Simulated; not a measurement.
**Ga: 5 runs along one coordinate**

System: Ga (1 atom in the cell).
Method: Kohn-Sham DFT of a periodic cell, PBEsol, all-electron LAPW, scalar-relativistic, no spin polarisation.

The 5 runs differ only in the geometry, by a strain of the cell at fixed fractional positions. Against run 3, the strain is εzz = η. The structure derives from a Materials Project entry.

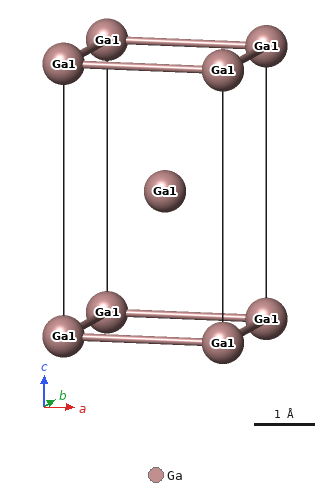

Figure 1. The structure of run 3 (ball-and-stick view of the cell 2 times as large as that of the calculation, set on its symmetry axes, seen slightly off an axis; atoms are numbered from 1 in the order of the input).

### Input of run 3
```yaml
crystal:
  lattice:
    - [-1.3843987196, 1.3843987196, 2.3112238365]
    - [1.3843987196, -1.3843987196, 2.3112238365]
    - [1.3843987196, 1.3843987196, -2.3112238365]
  atoms:
    - { symbol: Ga, position: [0.0, 0.0, 0.0] }
kpoints:
  mp_grid: { grid: [13, 13, 13] }
scf:
  occupations: { method: fermi_dirac, width: 0.05 }
hamiltonian:
  xc: pbesol
  pseudopotentials: { kind: all_electron, lapw: { basis_error: 0.001 } }
output:
  forces: true
  stress: true
  eigenvalues: true
```

Command:
```bash
dft run input.yaml --threads 1 --pin off --max-ram 3072MiB --backend cpu --events-out ev --progress --plain --runs-dir out
```

Run 4 differs from it as follows:
```diff
-    - [-1.3843987196, 1.3843987196, 2.3112238365]
-    - [1.3843987196, -1.3843987196, 2.3112238365]
-    - [1.3843987196, 1.3843987196, -2.3112238365]
+    - [-1.3843987196, 1.3843987196, 2.3574483132]
+    - [1.3843987196, -1.3843987196, 2.3574483132]
+    - [1.3843987196, 1.3843987196, -2.3574483132]
```

### Results, with one run withheld

| run | strain parameter η (%) | free energy per atom, from the lowest run given (meV) | pressure (GPa) |
| --- | --- | --- | --- |
| 1 | −4.0000 | 4.37 | 2.29 |
| 2 | −2.0000 | 0.67 | 0.87 |
| 3 | 0.0000 | 0.00 | −0.28 |
| 4 | 2.0000 | ? | ? |
| 5 | 4.0000 | 10.35 | −2.13 |

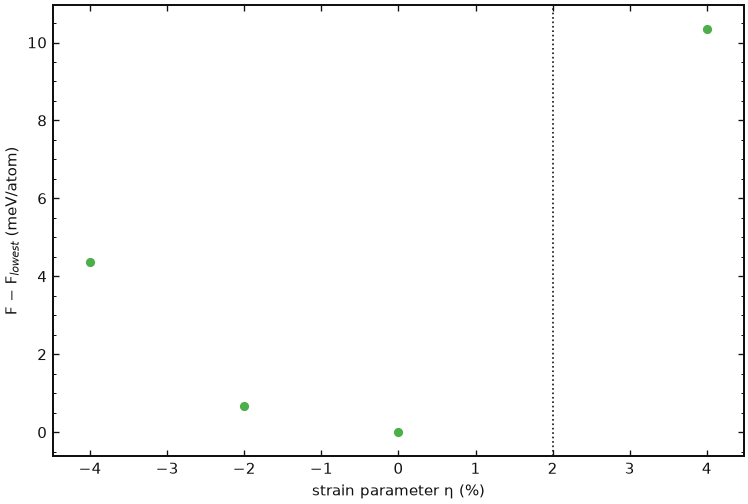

Figure 2. Free energy per atom of the runs given; the dotted line marks run 4.

What should run 4 give?

A quadratic polynomial in the coordinate, fitted to the 4 runs given, misses them by at most 0.19 meV per atom. With x = η + 0.5000, it reads F = −0.11287 + 0.28307 x + 0.45261 x² (meV per atom). At run 4 it gives 3.42 meV per atom, and the run itself gives 3.43. The fit has its minimum at η = −0.8127 %.

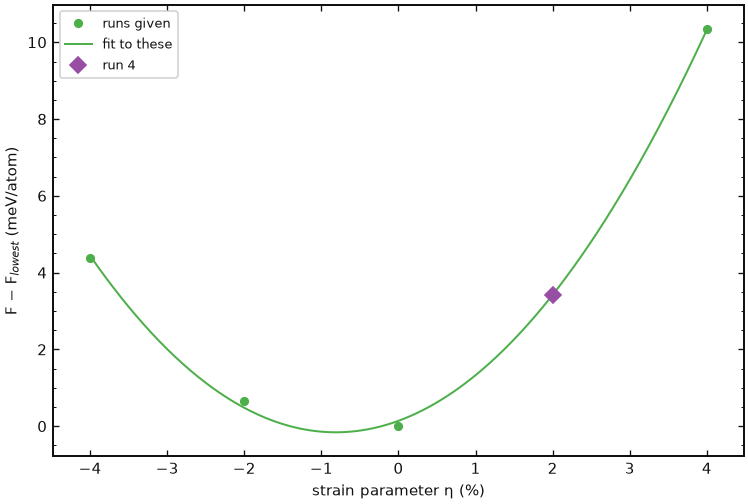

Figure 3. The fit and the withheld run.

### Output, shortened to warnings, some set-up lines, iterations and results (run 4)
```
Basis set: ecut = 237.63299230067838 eV, 153 PW (Γ), FFT grids on a1+a3, a2+a3, a3, exchange–correlation at level 2
Symmetry: 16 space group operations
k-points: 196 of 2197
Initial density: superposition of atomic densities (chi_scale 0.1, normalization cell)
[...]
SCF iter   1: F=—  HF=-52860.069889 eV  |F-HF|=—  |Δ(HF+E_count)|=         —  Δρ=1.08e-2  dr2=1.33e-2  ethr=6.32e-5  ⟨swp⟩=3.1  Hψ=20200  notcnv=0
SCF iter   2: F=—  HF=-52860.035767 eV  |F-HF|=—  |Δ(HF+E_count)|=   3.41e-2  Δρ=5.98e-3  dr2=4.76e-3  ethr=6.32e-5  ⟨swp⟩=2.0  Hψ=8758  notcnv=0
SCF iter   3: F=—  HF=-52860.029316 eV  |F-HF|=—  |Δ(HF+E_count)|=   6.45e-3  Δρ=4.46e-3  dr2=2.84e-3  ethr=2.27e-5  ⟨swp⟩=2.0  Hψ=8311  notcnv=0
SCF iter   4: F=—  HF=-52860.028204 eV  |F-HF|=—  |Δ(HF+E_count)|=   1.11e-3  Δρ=2.55e-3  dr2=1.02e-3  ethr=1.35e-5  ⟨swp⟩=2.0  Hψ=8313  notcnv=0  defer=1
SCF iter   5: F=—  HF=-52860.027961 eV  |F-HF|=—  |Δ(HF+E_count)|=   2.43e-4  Δρ=6.58e-4  dr2=7.89e-5  ethr=3.76e-7  ⟨swp⟩=2.0  Hψ=14107  notcnv=0
SCF iter   6: F=—  HF=-52860.027952 eV  |F-HF|=—  |Δ(HF+E_count)|=   9.59e-6  Δρ=9.98e-5  dr2=2.26e-6  ethr=3.76e-7  ⟨swp⟩=2.0  Hψ=8311  notcnv=0
SCF iter   7: F=-52860.027951 eV  HF=-52860.027951 eV  |F-HF|=3.06e-9  |Δ(HF+E_count)|=   3.13e-7  Δρ=1.65e-5  dr2=5.70e-8  ethr=1.08e-8  ⟨swp⟩=2.0  Hψ=8311  notcnv=0
SCF 1 converged in 7 iterations: F = -52860.027951 eV  dr2 = 5.70e-8
SCF converged after 7 iterations
Free energy (F): -52860.027951 eV
Harris-Foulkes:  -52860.027951 eV  (|F-HF|=3.06e-9)
Internal energy: -52860.024777 eV  (E = F + TS)
E sigma→0 (E₀):  -52860.026364 eV
Entropy (-TS):   -0.003174 eV (-3.174 meV/atom)
Fermi energy:    12.264228 eV
--- Per-component energies (eV) ---
  E_band       = -755.993223
  E_kinetic    = 53893.577821
  E_xc         = -2018.864445
  E_electrostatic = -104734.738153  (all electrons and nuclei)
  E_smearing   = -0.003174  (= −TS)
  E_closure    = 0.000000  (closes the sum)
  E_atoms      = -52856.706127  (free atoms, spherical and without spin; not in F)
  Σ components = -52860.027951   (vs F -52860.027951, Δ=0.00e0)
  Basis errors (estimates in eV, not in F): energy 2.8e-4 per atom: plane waves 2.7e-4 (1.4e-4 summed), levels above the bands 1.6e-126, relativity 1.7e-9, radial functions 1.5e-5, core shells 3.3e-11; eigenvalues (radial functions only) 9.2e-5; not estimated: angular momenta, meshes, grids; target …
--- Forces (eV/Å), atoms counted from 1 ---
  atom   1  Ga     0.00000000     0.00000000     0.00000000
  max |Σ_I F_I| component: 9.86e-32 eV/Å
--- Stress (GPa, compression-positive) ---
       -0.637293      -0.000000      -0.000000
       -0.000000      -0.637293       0.000000
       -0.000000       0.000000      -2.663020
  P = ⅓ Tr σ = -1.3125 GPa (-13.125 kbar)
```

Run times: 5 timed runs behind this (PBEsol single point) needed 12 to 13 s of wall time each (median 12 s), on one thread of Arm Neoverse V1. The hosts were shared, so the times are rough. The program was a development build.
